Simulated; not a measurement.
**GaP(210) (F-43m bulk, 19 atomic planes (those closer than 0.6 Å count as one), 10 Å, Ga-terminated, slab composition Ga10P9): images, spectra and barriers**

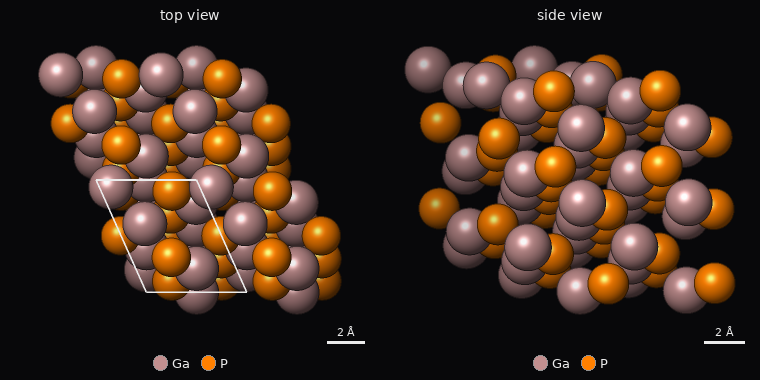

The relaxed structure from above and from the side.

Level of theory: DFT LDA, scalar-relativistic, plane waves, PAW. Cutoff 420 eV, 12 × 10 k-points, Gaussian smearing 0.05 eV, dipole correction. The slab is a cut without reconstruction beyond its cell, at the source's lattice constants, with its lower half held fixed and the rest relaxed. No spin polarisation; a magnetic state wasn't tried and may lie lower. The run warns that the functional's potential is rough in the thin density of the vacuum, where the tip is; weak contrasts and barriers may feel it.

Images follow the Tersoff–Hamann model: the current is the local density of the sample's states between the Fermi level and the bias, at the tip's centre. Bias windows are sharp sums over the levels of the k mesh.

```
CELL_PARAMETERS angstrom
5.45050 0.00000 0.00000
-2.72525 6.09384 0.00000
0.00000 0.00000 30.96892
ATOMIC_POSITIONS crystal
Ga 0.70000 0.40000 0.32290
P 0.80000 0.10000 0.34258
Ga 0.40000 0.80000 0.36226
P 0.50000 0.50000 0.38194
Ga 0.10000 0.20000 0.40161
P 0.20000 0.90000 0.42129
Ga 0.80000 0.60000 0.44097
P 0.90000 0.30000 0.46065
Ga 0.50000 0.00000 0.48032
P 0.59153 0.69755 0.49794
Ga 0.20011 0.39655 0.51925
P 0.30233 0.09946 0.53852
Ga 0.89374 0.80099 0.55590
P 0.99457 0.50346 0.57500
Ga 0.60612 0.21289 0.59965
P 0.70644 0.90144 0.61615
Ga 0.29020 0.61082 0.63421
P 0.40454 0.31171 0.65843
Ga 0.11508 0.93637 0.65204
```

The last single point, restarted from the relaxation's density, took 5.7 min on 2 threads of Intel(R) Xeon(R) 6975P-C (Granite Rapids) (shared host), peak memory 3.7 GiB.

### 1. One image

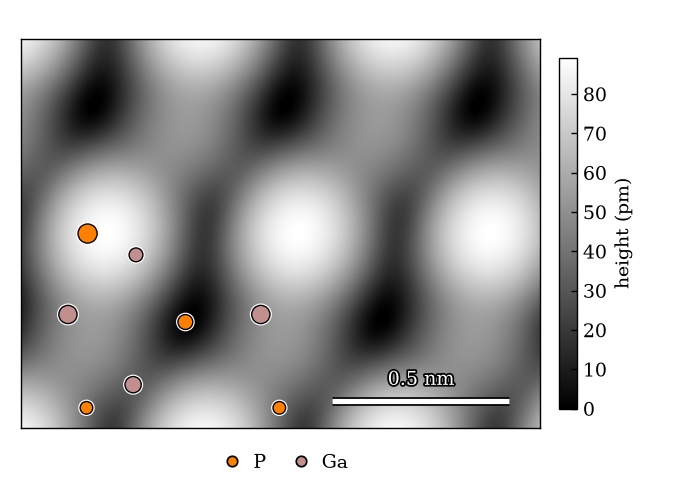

Constant-current image at a set point of 1.8 × 10⁻⁶ e/Å³ of this surface, sample bias −1.00 V. The atoms seen from above are drawn over one corner (deeper ones smaller).

Assign the bright and dark features to the surface structure.

Answer. The brightest spots lie over the top P atoms; the darkest points are over the P atoms 1.3 Å below the top plane. The corrugation is 89 pm at a mean tip height of 4.4 Å.

### 2. Approach curves

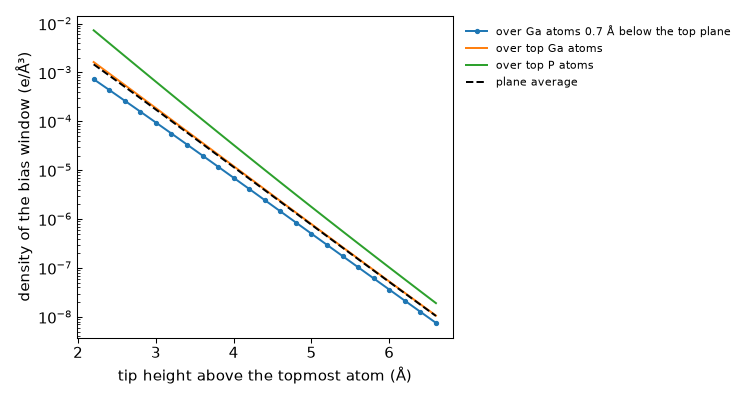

Approach curves over this surface at a sample bias of −2.00 V.

Estimate the decay constant and the apparent barrier, and compare with the vacuum level, which the run puts 5.35 eV above zero bias.

Answer. Near 4 Å the plane average falls as exp(−2.72 z/Å), a factor of 15 per ångström, which gives an apparent barrier of 7.0 eV (0.952 eV Å² times the slope squared). The apparent barrier is above 5.35 eV. At 4 Å the 0.25 eV of states nearest the highest filled state carry 21 % of the density, so deeper states, or ones away from the zone centre, set the barrier.

### 3. Barrier map

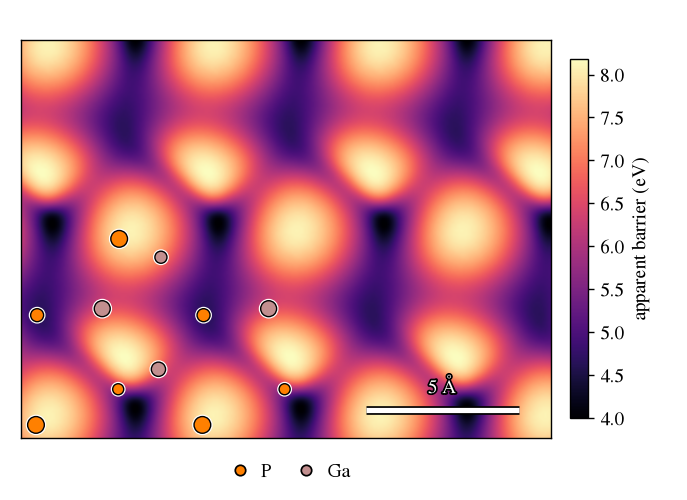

Map of the apparent barrier height, 0.952 eV Å² × (d ln I/dz)², 4.2 Å above this surface at −0.25 V; lighter colours are higher.

Where is the apparent barrier highest and lowest, and over what range?

Answer. It is highest, 8.2 eV, over points 1.7 Å to the side of the top Ga atoms, and lowest, 4.0 eV, over points just beside the sites above the P atoms 2.6 Å below the top plane. The vacuum level lies 5.35 eV above zero bias.

### 4. Bias series

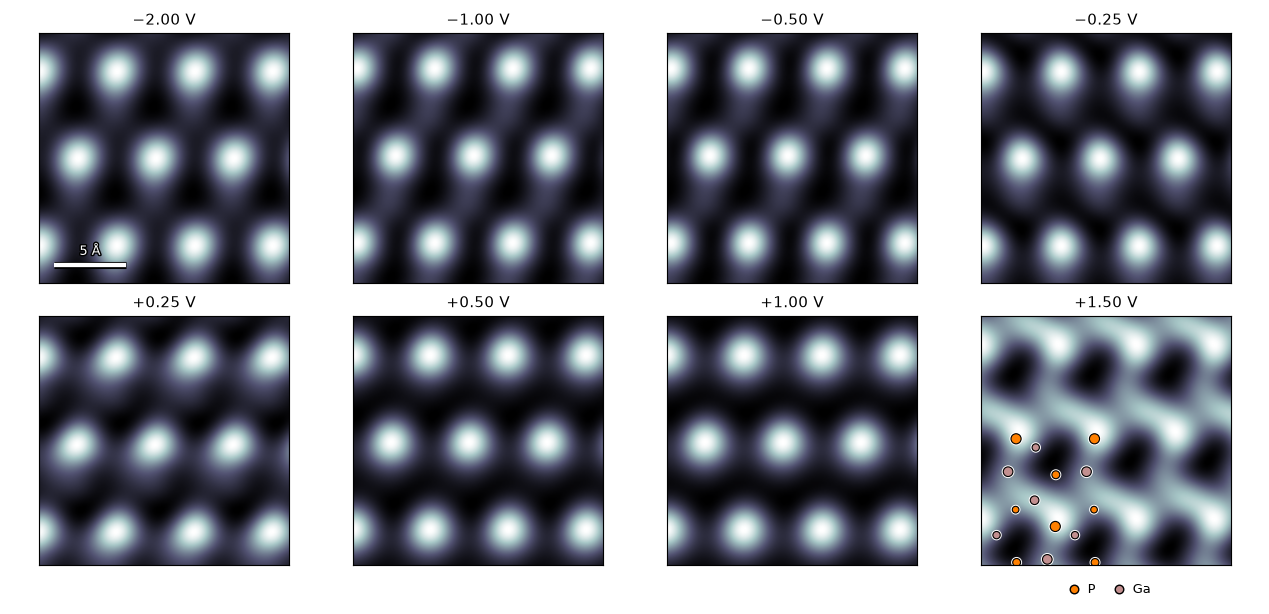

Constant-height images of this surface at 8 sample biases, each on its own colour scale; the last has the atoms seen from above drawn over one corner (deeper ones smaller).

How do the images change with bias?

Answer.
```tsv
bias	height (Å)	bright/dark	brightest over
−2.00 V	4.5	8.9	top P atoms
−1.00 V	4.5	9	top P atoms
−0.50 V	4.5	10	top P atoms
−0.25 V	4.5	16	top P atoms
+0.25 V	4.5	23	top P atoms
+0.50 V	4.5	14	top P atoms
+1.00 V	4.5	14	top P atoms
+1.50 V	4.5	2.9	top P atoms
```

The slab has states at the Fermi level, so this model gives a current down to small biases. Its work function (top face) is 5.35 eV.
